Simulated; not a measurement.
**CH5FNOV: one molecule under many settings**

How do the results and run time of CH5FNOV respond when the settings are drawn wide?

Computed with an electronic-structure code, Gaussian basis. Level: the settings change from run to run.

## Step 1: The molecule

The structure was relaxed beforehand with PBE0-D4 in a triple-zeta def2 set.

SMILES `[CH3][V](=[NH])([OH])[F]`, 10 atoms, charge 0, spin multiplicity 1.

Atoms are counted from 1 here; the program's logs count them from 0.

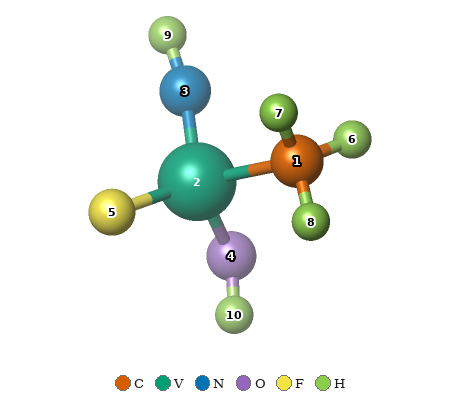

The geometry (carbon orange, vanadium teal, nitrogen blue, oxygen purple, fluorine yellow, hydrogen green); atoms are numbered from 1 in the order of the file.

Geometry (Å):

```xyz
10

C    -1.2867   -0.1607   -0.3861
V     0.5562    0.3277    0.2373
N     0.7712   -0.6386    1.4983
O     1.6721   -0.1851   -1.0394
F     0.5284    2.0253    0.6221
H    -1.3522   -1.2249   -0.6109
H    -1.9917    0.0957    0.4079
H    -1.4932    0.4359   -1.2808
H     0.9633   -1.1134    2.3698
H     1.7158    0.3868   -1.8153
```

## Step 2: PBE0-DH/pcseg-2

Options: atoms shaken by 0.08 Å.

in.yaml reads:

```yaml
crystal:
  periodic: [false, false, false]
  atoms:
    - {symbol: C, position_ang: [-1.251873, -0.121873, -0.283721]}
    - {symbol: V, position_ang: [0.554359, 0.455200, 0.222080]}
    - {symbol: N, position_ang: [0.726265, -0.639405, 1.568795]}
    - {symbol: O, position_ang: [1.711247, -0.189388, -1.115310]}
    - {symbol: F, position_ang: [0.509291, 2.049095, 0.495845]}
    - {symbol: H, position_ang: [-1.266878, -1.316896, -0.727865]}
    - {symbol: H, position_ang: [-1.965340, 0.056336, 0.461932]}
    - {symbol: H, position_ang: [-1.393618, 0.341267, -1.278930]}
    - {symbol: H, position_ang: [0.875370, -1.209023, 2.251620]}
    - {symbol: H, position_ang: [1.804557, 0.388593, -1.731924]}
basis:
  gaussian: {orbitals: pcseg-2}
hamiltonian: {xc: {name: PBE0-DH}}
output: {forces: true}
```

Started as:

```bash
$ dft run in.yaml --threads 4 --pin off --events-out ev --progress --plain --max-ram 10444MiB
```

Output:

```text
Functional definition: PBE0-DH
  name "PBE0-DH"
  cite "Brémond & Adamo, J. Chem. Phys. 135, 024106 (2011) doi:10.1063/1.3604569"
  cite "Perdew, Burke & Ernzerhof, Phys. Rev. Lett. 77, 3865 (1996) doi:10.1103/PhysRevLett.77.3865"
  parameter a = 1/2
  parameter c = 1/8
  exchange = (1 - a)*pbe_x + a*exact_x
  correlation = (1 - c)*pbe_c + c*(mp2_os + mp2_ss)
1568 factors; integrals over basis functions are off by at most 1.0e-3 eV
mean field evaluation 1: about -33018.2890 eV, gradient 1.1e2 eV
mean field evaluation 2: about -33018.4034 eV, gradient 1.1e2 eV
mean field evaluation 4: about -33031.0917 eV, gradient 8.2e1 eV
mean field evaluation 8: about -33042.1237 eV, gradient 1.5e0 eV
mean field evaluation 16: about -33042.1537 eV, gradient 3.2e-2 eV
mean field evaluation 32: about -32987.4624 eV, gradient 1.1e2 eV
mean field -33042.15372737 eV, -1214.2767527046 hartree, gradient 6.3e-6 eV, S^2 0.000000; 0 other end points of the search recorded, 0 dependent functions left out; unrestricted orbitals would lower it
9 core orbitals not correlated: weight in the atoms' cores, before any rotation towards them, 1.000 or more for the frozen orbitals, at most 0.000 for the correlated occupied ones
reference -33042.15374947 eV, -1214.2767535168 hartree; 20, 20 occupied and 217, 217 virtual orbitals, 1568 factors
second order -54.26530989 eV of doubles, -0.00000000 eV of singles
the calculation of the forces begins
Total energy: -33048.93691321 eV, -1214.5260301863 hartree
Atom 0 at    -1.251873    -0.121873    -0.283721 Å, force     0.780523    -3.734564    -3.975272 eV/Å
Atom 1 at     0.554359     0.455200     0.222080 Å, force     2.129310    -9.270735     1.391857 eV/Å
Atom 2 at     0.726265    -0.639405     1.568795 Å, force    -1.234143     7.615066    -8.583862 eV/Å
Atom 3 at     1.711247    -0.189388    -1.115310 Å, force    -2.345515    -4.669404     7.632898 eV/Å
Atom 4 at     0.509291     2.049095     0.495845 Å, force    -0.118996     4.676745     1.010401 eV/Å
Atom 5 at    -1.266878    -1.316896    -0.727865 Å, force     0.194169     3.258252     2.042731 eV/Å
Atom 6 at    -1.965340     0.056336     0.461932 Å, force    -1.154206     0.203376     0.744192 eV/Å
Atom 7 at    -1.393618     0.341267    -1.278930 Å, force    -0.429132     0.601525     0.707214 eV/Å
Atom 8 at     0.875370    -1.209023     2.251620 Å, force     1.089788    -4.335243     5.367949 eV/Å
Atom 9 at     1.804557     0.388593    -1.731924 Å, force     1.088202     5.654982    -6.338109 eV/Å
Dipole moment:    -0.211356     0.088712    -0.074878 e Å
```

Run time: 12 s. Hardware: 4 threads of INTEL XEON PLATINUM 8581C at 2.30GHz, shared host; peak memory 0.87 GiB.

Largest force 11.541 eV/Å, dipole 1.16 D.

## Step 3: B3LYP5/def2-TZVP

Options: charge +1, multiplicity 2, the search for lower states set to light.

in.yaml reads:

```yaml
crystal:
  periodic: [false, false, false]
  atoms:
    - {symbol: C, position_ang: [-1.286714, -0.160687, -0.386138]}
    - {symbol: V, position_ang: [0.556213, 0.327714, 0.237290]}
    - {symbol: N, position_ang: [0.771169, -0.638608, 1.498293]}
    - {symbol: O, position_ang: [1.672116, -0.185106, -1.039412]}
    - {symbol: F, position_ang: [0.528392, 2.025316, 0.622084]}
    - {symbol: H, position_ang: [-1.352228, -1.224855, -0.610895]}
    - {symbol: H, position_ang: [-1.991711, 0.095664, 0.407950]}
    - {symbol: H, position_ang: [-1.493213, 0.435899, -1.280805]}
    - {symbol: H, position_ang: [0.963323, -1.113441, 2.369840]}
    - {symbol: H, position_ang: [1.715754, 0.386805, -1.815307]}
basis:
  gaussian: {orbitals: def2-TZVP}
total_charge: 1
magnetization: {spin_polarized: true, initial_magnetization: 1}
hamiltonian: {xc: {name: B3LYP5}}
scf: {lower_state_search: light}
output: {forces: true}
```

The command is unchanged.

Output:

```text
Functional definition: B3LYP5
  name "B3LYP5"
  cite "Stephens, Devlin, Chabalowski & Frisch, J. Phys. Chem. 98, 11623 (1994) doi:10.1021/j100096a001"
  cite "Becke, Phys. Rev. A 38, 3098 (1988) doi:10.1103/PhysRevA.38.3098"
  cite "Lee, Yang & Parr, Phys. Rev. B 37, 785 (1988) doi:10.1103/PhysRevB.37.785"
  cite "Vosko, Wilk & Nusair, Can. J. Phys. 58, 1200 (1980) doi:10.1139/p80-159"
  parameter a0 = 0.2
  parameter ax = 0.72
  parameter ac = 0.81
  exchange = (1 - a0 - ax)*slater_x + ax*b88_x + a0*exact_x
  correlation = (1 - ac)*vwn5_c + ac*lyp_c
1339 factors; their error is unknown
mean field evaluation 1: about -33023.8455 eV, gradient 9.2e1 eV
mean field evaluation 2: about -32599.2810 eV, gradient 3.8e2 eV
mean field evaluation 4: about -33044.1887 eV, gradient 3.9e1 eV
mean field evaluation 8: about -33050.1550 eV, gradient 2.3e0 eV
mean field evaluation 16: about -33050.3022 eV, gradient 1.9e-1 eV
mean field evaluation 32: about -33050.0427 eV, gradient 6.3e0 eV
mean field -33050.36615157 eV, -1214.5785537272 hartree, gradient 6.1e-6 eV, S^2 0.770571; 5 other end points of the search recorded, 0 dependent functions left out
the calculation of the forces begins
reference -33050.36639715 eV, -1214.5785627525 hartree; 29, 28 occupied and 170, 171 virtual orbitals, 1339 factors
Total energy: -33050.36639715 eV, -1214.5785627525 hartree
Atom 0 at    -1.286714    -0.160687    -0.386138 Å, force    -0.104024    -0.057417    -0.069544 eV/Å
Atom 1 at     0.556213     0.327714     0.237290 Å, force     0.220362     4.118007    -5.172880 eV/Å
Atom 2 at     0.771169    -0.638608     1.498293 Å, force     0.468002    -3.028205     4.143555 eV/Å
Atom 3 at     1.672116    -0.185106    -1.039412 Å, force    -1.529472     0.425310     1.284749 eV/Å
Atom 4 at     0.528392     2.025316     0.622084 Å, force    -0.187396    -1.298724    -0.193143 eV/Å
Atom 5 at    -1.352228    -1.224855    -0.610895 Å, force     0.115908    -0.059501     0.027142 eV/Å
Atom 6 at    -1.991711     0.095664     0.407950 Å, force     0.072991     0.067827     0.145308 eV/Å
Atom 7 at    -1.493213     0.435899    -1.280805 Å, force     0.188357     0.095244     0.031118 eV/Å
Atom 8 at     0.963323    -1.113441     2.369840 Å, force     0.175103    -0.350157     0.529092 eV/Å
Atom 9 at     1.715754     0.386805    -1.815307 Å, force     0.580169     0.087616    -0.725397 eV/Å
Dipole moment:    -0.086663    -0.496651     0.069166 e Å
```

It took 14 s on 4 threads of INTEL XEON PLATINUM 8581C at 2.30GHz, shared host; peak memory 1 GiB.

Largest force 6.616 eV/Å, ⟨S²⟩ 0.771.

## Step 4: r2SCAN/pcseg-2

Set apart from the defaults: multiplicity 3, D4 dispersion.

Edit in.yaml of step 3 so:

```diff
@@ -14,7 +14,5 @@
 basis:
-  gaussian: {orbitals: def2-TZVP}
-total_charge: 1
-magnetization: {spin_polarized: true, initial_magnetization: 1}
-hamiltonian: {xc: {name: B3LYP5}}
-scf: {lower_state_search: light}
+  gaussian: {orbitals: pcseg-2}
+magnetization: {spin_polarized: true, initial_magnetization: 2}
+hamiltonian: {xc: {name: r2SCAN}, dispersion: d4}
 output: {forces: true}
```

Launched as before.

Output:

```text
Functional definition: r2SCAN
  name "r2SCAN"
  cite "Furness, Kaplan, Ning, Perdew & Sun, J. Phys. Chem. Lett. 11, 8208 (2020) doi:10.1021/acs.jpclett.0c02405"
  cite "Furness, Kaplan, Ning, Perdew & Sun, J. Phys. Chem. Lett. 11, 9248 (2020) doi:10.1021/acs.jpclett.0c03077"
  parent r2scan
  parameter k0 = 0.174
  parameter k1 = 0.065
  parameter a1 = 4.9479
  exchange = r2scan_x(k0 = k0, k1 = k1, a1 = a1)
  correlation = r2scan_c
1328 factors; their error is unknown
mean field evaluation 1: about -33043.2452 eV, gradient 6.5e1 eV
mean field evaluation 2: about -32960.0446 eV, gradient 1.7e2 eV
mean field evaluation 4: about -33038.7482 eV, gradient 8.1e1 eV
mean field evaluation 8: about -33059.6397 eV, gradient 1.1e-1 eV
mean field evaluation 16: about -33059.5881 eV, gradient 6.1e-5 eV
mean field evaluation 32: about -33058.2927 eV, gradient 1.3e1 eV
mean field evaluation 64: about -33059.5797 eV, gradient 7.3e-1 eV
mean field -33059.58813642 eV, -1214.9174554198 hartree, gradient 9.7e-6 eV, S^2 2.007596; 10 other end points of the search recorded, 0 dependent functions left out
the calculation of the forces begins
reference -33059.58815300 eV, -1214.9174560292 hartree; 30, 28 occupied and 216, 218 virtual orbitals, 1328 factors
Total energy: -33059.63470235 eV, -1214.9191666861 hartree
Atom 0 at    -1.286714    -0.160687    -0.386138 Å, force    -0.293580    -0.076472    -0.024019 eV/Å
Atom 1 at     0.556213     0.327714     0.237290 Å, force    -0.730414     3.760832    -6.074299 eV/Å
Atom 2 at     0.771169    -0.638608     1.498293 Å, force     0.902158    -4.907122     6.945282 eV/Å
Atom 3 at     1.672116    -0.185106    -1.039412 Å, force     0.276937     0.649072    -0.643551 eV/Å
Atom 4 at     0.528392     2.025316     0.622084 Å, force    -0.011843     1.061017     0.135582 eV/Å
Atom 5 at    -1.352228    -1.224855    -0.610895 Å, force    -0.097002    -0.014112    -0.100456 eV/Å
Atom 6 at    -1.991711     0.095664     0.407950 Å, force    -0.123104     0.029211    -0.063414 eV/Å
Atom 7 at    -1.493213     0.435899    -1.280805 Å, force    -0.048862    -0.016606     0.035062 eV/Å
Atom 8 at     0.963323    -1.113441     2.369840 Å, force    -0.017477    -0.150056     0.114556 eV/Å
Atom 9 at     1.715754     0.386805    -1.815307 Å, force     0.143186    -0.335764    -0.324744 eV/Å
Dipole moment:     0.102480    -0.285317     0.130917 e Å
```

Wall time 22 s (4 threads of INTEL XEON PLATINUM 8581C at 2.30GHz, shared host); peak memory 0.98 GiB.

Largest force 8.552 eV/Å, dipole 1.59 D, ⟨S²⟩ 2.008.

## Step 5: RPA/cc-pVDZ

Options: atoms shaken by 0.03 Å, correlated electrons set to outside_noble_gas, the search for lower states set to off.

in.yaml reads:

```yaml
crystal:
  periodic: [false, false, false]
  atoms:
    - {symbol: C, position_ang: [-1.276205, -0.201289, -0.354190]}
    - {symbol: V, position_ang: [0.544671, 0.367708, 0.266233]}
    - {symbol: N, position_ang: [0.752243, -0.678059, 1.499897]}
    - {symbol: O, position_ang: [1.672646, -0.202086, -1.043541]}
    - {symbol: F, position_ang: [0.508930, 2.093188, 0.636807]}
    - {symbol: H, position_ang: [-1.314390, -1.251524, -0.588027]}
    - {symbol: H, position_ang: [-2.010043, 0.066978, 0.380929]}
    - {symbol: H, position_ang: [-1.470878, 0.425909, -1.300429]}
    - {symbol: H, position_ang: [0.966375, -1.110236, 2.401265]}
    - {symbol: H, position_ang: [1.715211, 0.380586, -1.791421]}
basis:
  gaussian: {orbitals: cc-pVDZ}
hamiltonian: {xc: {name: r2SCAN}}
correlation: {method: rpa, electrons: outside_noble_gas}
scf: {lower_state_search: off}
```

Launched as before.

Output:

```text
Functional definition: r2SCAN
  name "r2SCAN"
  cite "Furness, Kaplan, Ning, Perdew & Sun, J. Phys. Chem. Lett. 11, 8208 (2020) doi:10.1021/acs.jpclett.0c02405"
  cite "Furness, Kaplan, Ning, Perdew & Sun, J. Phys. Chem. Lett. 11, 9248 (2020) doi:10.1021/acs.jpclett.0c03077"
  parent r2scan
  parameter k0 = 0.174
  parameter k1 = 0.065
  parameter a1 = 4.9479
  exchange = r2scan_x(k0 = k0, k1 = k1, a1 = a1)
  correlation = r2scan_c
these checks for a lower state are left out or cut short: stability, starts, cluster_reference, orbital_swaps, neighbouring_geometries, increment
1206 factors; integrals over basis functions are off by at most 1.2e-3 eV
mean field evaluation 1: about -33042.8280 eV, gradient 9.6e1 eV
mean field evaluation 2: about -33042.8285 eV, gradient 9.6e1 eV
mean field evaluation 4: about -33048.2465 eV, gradient 7.2e1 eV
mean field evaluation 8: about -33059.9666 eV, gradient 1.8e0 eV
mean field evaluation 16: about -33059.9735 eV, gradient 1.0e-2 eV
mean field -33059.97346630 eV, -1214.9316160316 hartree, gradient 3.0e-6 eV, S^2 0.000000; 0 other end points of the search recorded, 0 dependent functions left out
13 core orbitals not correlated: weight in the atoms' cores, before any rotation towards them, 0.993 or more for the frozen orbitals, at most 0.005 for the correlated occupied ones
reference -32988.42675315 eV, -1212.3023228195 hartree; 16, 16 occupied and 95, 95 virtual orbitals, 1206 factors
Total energy: -33027.52383240 eV, -1213.7391139810 hartree
Checks for a lower state left out: stability, starts, cluster_reference, orbital_swaps, neighbouring_geometries, increment
```

Run time: 2 s. Hardware: 4 threads of INTEL XEON PLATINUM 8581C at 2.30GHz, shared host.

(Part 1 of 2 ends here.)

Hardware used for the timed runs behind this: 4 threads of Intel Xeon Platinum 8581C. The machines were shared, and the program was a development build.
